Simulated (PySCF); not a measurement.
**GeCl2: GW calculation**

GeCl2, SMILES [Cl][Ge][Cl], computed with G0W0 (KT3)/ANO-R1, RKS (PySCF 2.14.0).

The geometry comes from this level: GFN2-xTB.

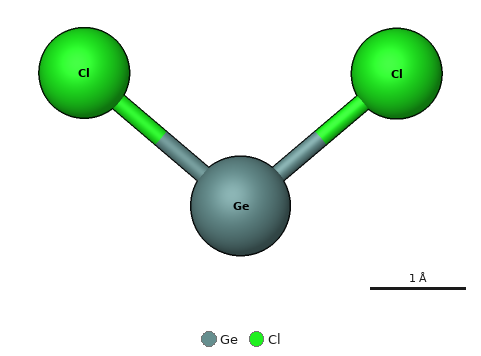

**Figure 1.** The structure as given in the input (ball-and-stick view, seen on its broad side). Sticks mark near contacts.

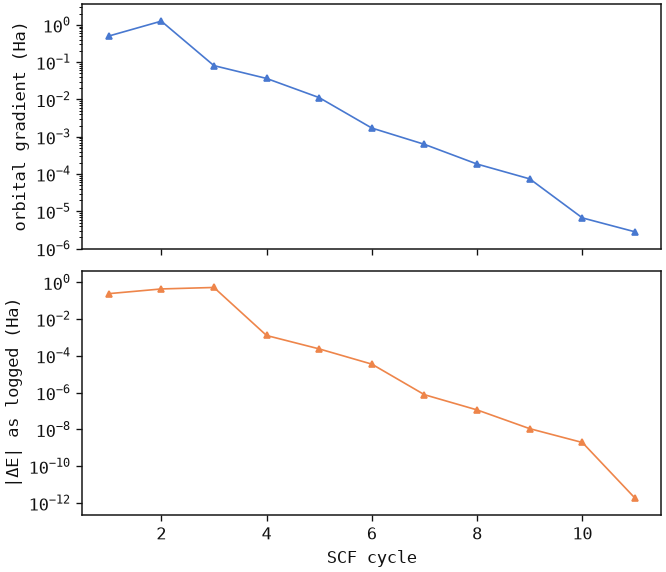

**Figure 2.** Convergence of the self-consistent field: orbital gradient and size of the energy change against the SCF cycle. The residual comes down, with one marked jump up, by a factor of about 2.5, at step 2.

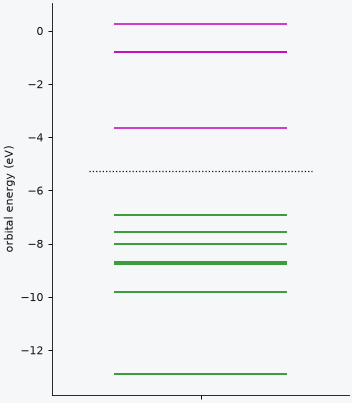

**Figure 3.** Orbital energies near the frontier; the dotted line parts filled from empty levels, and levels within 0.02 eV of each other stand side by side. Highest filled −6.92 eV, lowest empty −3.66 eV, 3.26 eV apart.

The input that produced these results follows, with the program's output.

## The input (job.py)
```python
from pyscf import gto, dft, gw

mol = gto.M(
    atom='''
Ge     0.004890    -0.007110    -0.931180
Cl     1.647840    -0.018820     0.474730
Cl    -1.652730     0.025930     0.456450
''',
    max_memory=1860,
    verbose=4,
    basis='ano-r1',
    charge=0,
)

myscf = dft.RKS(mol)
myscf.xc = 'kt3'
myscf.grids.level = 6
myscf.kernel()

e_tot = myscf.e_tot
print('E = %.10f Eh' % e_tot)

nocc = mol.nelec[0]
orbs = list(range(max(0, nocc - 3), min(mol.nao, nocc + 3)))
mygw = gw.GW(myscf, freq_int='ac')
mygw.orbs = orbs
mygw.kernel()
print('orbital   mean field (eV)   quasiparticle (eV)')
for p in orbs:
    print('%4d %12.4f %12.4f' % (p + 1, myscf.mo_energy[p] * 27.211386, mygw.mo_energy[p] * 27.211386))
```

Launched with:
```bash
OMP_NUM_THREADS=1 python job.py
```

## Log
```
PySCF version 2.14.0

[INPUT] num. atoms = 3
[INPUT] num. electrons = 66
[INPUT] charge = 0
[INPUT] spin (= nelec alpha-beta = 2S) = 0
[INPUT] symmetry False subgroup None
[INPUT] Mole.unit = angstrom
[INPUT] Symbol           X                Y                Z      unit          X                Y                Z       unit  Magmom
[INPUT]  1 Ge     0.004890000000  -0.007110000000  -0.931180000000 AA    0.009240760749  -0.013435952746  -1.759675172672 Bohr   0.0
[INPUT]  2 Cl     1.647840000000  -0.018820000000   0.474730000000 AA    3.113966297103  -0.035564645664   0.897109683115 Bohr   0.0
[INPUT]  3 Cl    -1.652730000000   0.025930000000   0.456450000000 AA   -3.123207057852   0.049000598410   0.862565489558 Bohr   0.0

nuclear repulsion = 312.606018081434
number of shells = 10
number of NR pGTOs = 322
number of NR cGTOs = 75
basis = ano-r1
ecp = {}

******** <class 'pyscf.dft.rks.RKS'> ********
method = RKS
initial guess = minao
damping factor = 0
level_shift factor = 0
DIIS = <class 'pyscf.scf.diis.CDIIS'>
diis_start_cycle = 1
diis_space = 8
diis_damp = 0
SCF conv_tol = 1e-09
SCF conv_tol_grad = None
SCF max_cycles = 50
direct_scf = True
direct_scf_tol = 1e-13
XC library pyscf.dft.libxc version 7.0.0
    S. Lehtola, C. Steigemann, M. J.T. Oliveira, and M. A.L. Marques.,  SoftwareX 7, 1–5 (2018)
XC functionals = kt3
radial grids:
    Treutler-Ahlrichs [JCP 102, 346 (1995); DOI:10.1063/1.469408] (M4) radial grids

becke partition: Becke, JCP 88, 2547 (1988); DOI:10.1063/1.454033
pruning grids: <function nwchem_prune>
grids dens level: 6
symmetrized grids: False
atomic radii adjust function: <function treutler_atomic_radii_adjust>
small_rho_cutoff = 0
Set gradient conv threshold to 3.16228e-05
Initial guess from minao.
tot grids = 187480
init E= -3001.29100956112
  HOMO = -0.259891558426307  LUMO = -0.114424220902571  gap/eV = 3.95837
cycle= 1 E= -3001.05227465695  delta_E= 0.239  |g|= 0.501  |ddm|= 1.98
  HOMO = -0.197847855318464  LUMO = -0.147759396999526  gap/eV = 1.36298
cycle= 2 E= -3000.62086689059  delta_E= 0.431  |g|= 1.26  |ddm|= 2.18
  HOMO = -0.242486219429592  LUMO = -0.12418475378685  gap/eV = 3.21915
cycle= 3 E= -3001.13993616749  delta_E= -0.519  |g|= 0.0808  |ddm|=  1.6
  HOMO = -0.256930427631451  LUMO = -0.137210279846126  gap/eV = 3.25775
cycle= 4 E= -3001.14120585764  delta_E= -0.00127  |g|= 0.0366  |ddm|= 0.104
  HOMO = -0.25462391351568  LUMO = -0.135336890769534  gap/eV = 3.24597
cycle= 5 E= -3001.14144288441  delta_E= -0.000237  |g|= 0.0112  |ddm|= 0.0328
  HOMO = -0.254229844321815  LUMO = -0.134847323360625  gap/eV = 3.24856
cycle= 6 E= -3001.1414781179  delta_E= -3.52e-05  |g|= 0.00171  |ddm|= 0.0143
  HOMO = -0.254125454444667  LUMO = -0.134687366677309  gap/eV = 3.25008
cycle= 7 E= -3001.14147888248  delta_E= -7.65e-07  |g|= 0.000625  |ddm|= 0.00234
  HOMO = -0.254122057917435  LUMO = -0.134663969637805  gap/eV = 3.25062
cycle= 8 E= -3001.14147899626  delta_E= -1.14e-07  |g|= 0.000185  |ddm|= 0.00101
  HOMO = -0.254127922058373  LUMO = -0.134666589570247  gap/eV = 3.25071
cycle= 9 E= -3001.14147900718  delta_E= -1.09e-08  |g|= 7.41e-05  |ddm|= 0.000406
  HOMO = -0.254131921707562  LUMO = -0.134669695557442  gap/eV = 3.25073
cycle= 10 E= -3001.14147900911  delta_E= -1.93e-09  |g|= 6.66e-06  |ddm|= 0.000117
  HOMO = -0.254130733387211  LUMO = -0.134668599889561  gap/eV = 3.25073
cycle= 11 E= -3001.14147900911  delta_E= 1.82e-12  |g|= 2.82e-06  |ddm|= 9.66e-06
  HOMO = -0.25413081334872  LUMO = -0.13466887390876  gap/eV = 3.25072
Extra cycle  E= -3001.1414790091  delta_E= 2.73e-12  |g|= 3.75e-06  |ddm|= 6.68e-06
converged SCF energy = -3001.1414790091
E = -3001.1414790091 Eh
ETB for Ge: l = 0, exps = 0.0675952 * 2^n , n = 0..21
ETB for Ge: l = 1, exps = 0.05601263237120712 * 2^n , n = 0..19
ETB for Ge: l = 2, exps = 0.04641476 * 2^n , n = 0..17
ETB for Ge: l = 3, exps = 0.12211136844455064 * 2^n , n = 0..14
ETB for Ge: l = 4, exps = 0.14631590130298483 * 2^n , n = 0..11
ETB for Ge: l = 5, exps = 0.3849386473894358 * 2^n , n = 0..8
ETB for Ge: l = 6, exps = 0.46123998 * 2^n , n = 0..5
ETB for Cl: l = 0, exps = 0.12558022 * 2^n , n = 0..19
ETB for Cl: l = 1, exps = 0.10356591871635572 * 2^n , n = 0..17
ETB for Cl: l = 2, exps = 0.08541074 * 2^n , n = 0..14
ETB for Cl: l = 3, exps = 0.19079708635338957 * 2^n , n = 0..10
ETB for Cl: l = 4, exps = 0.42621722 * 2^n , n = 0..6

WARN: Even tempered Gaussians are generated as DF auxbasis for  Ge Cl

******** <class 'pyscf.gw.gw_ac.GWAC'> ********
method = GWAC
GW nocc = 33, nvir = 42
frozen orbitals = None
off-diagonal self-energy = False
GW density matrix = False
density-fitting for exchange = False
outcore for self-energy= False
broadening parameter = 5.000e-03
number of grids = 100
analytic continuation method = pade
imaginary frequency cutoff = 5.0
Pade points = 18
Pade step ratio = 0.667
use perturbative linearized QP eqn = False
QPE max iter = 100
QPE tolerance = 1.0e-06

Starting get_sigma_diag main loop with 100 frequency points.
   0    1    2    3    4    5    6    7    8    9   10   11
  12   13   14   15   16   17   18   19   20   21   22   23
  24   25   26   27   28   29   30   31   32   33   34   35
  36   37   38   39   40   41   42   43   44   45   46   47
  48   49   50   51   52   53   54   55   56   57   58   59
  60   61   62   63   64   65   66   67   68   69   70   71
  72   73   74   75   76   77   78   79   80   81   82   83
  84   85   86   87   88   89   90   91   92   93   94   95
  96   97   98   99
Finished get_sigma_diag main loop.

WARN: GW QP energies may not be sorted from min to max

orbital   mean field (eV)   quasiparticle (eV)
  31      -7.9999     -10.0977
  32      -7.5621      -9.8407
  33      -6.9153      -9.1566
  34      -3.6645      -0.4977
  35      -0.8133       2.4443
  36      -0.7839       2.5535
```

## Results in brief

| quantity | value |
| --- | --- |
| outcome | converged |
| total energy | −3001.141479 hartree |
| basis functions | 75 |
| HOMO | −6.92 eV |
| LUMO | −3.66 eV |
| dipole moment | 1.66 D |
| hardware | 1 thread of Arm Neoverse V1, 24 GiB of memory available, shared host |
| wall time | 67 s |
| peak memory | 0.48 GiB |

## Remarks

Settings noted for this run: tied set to false; grid set to 6.
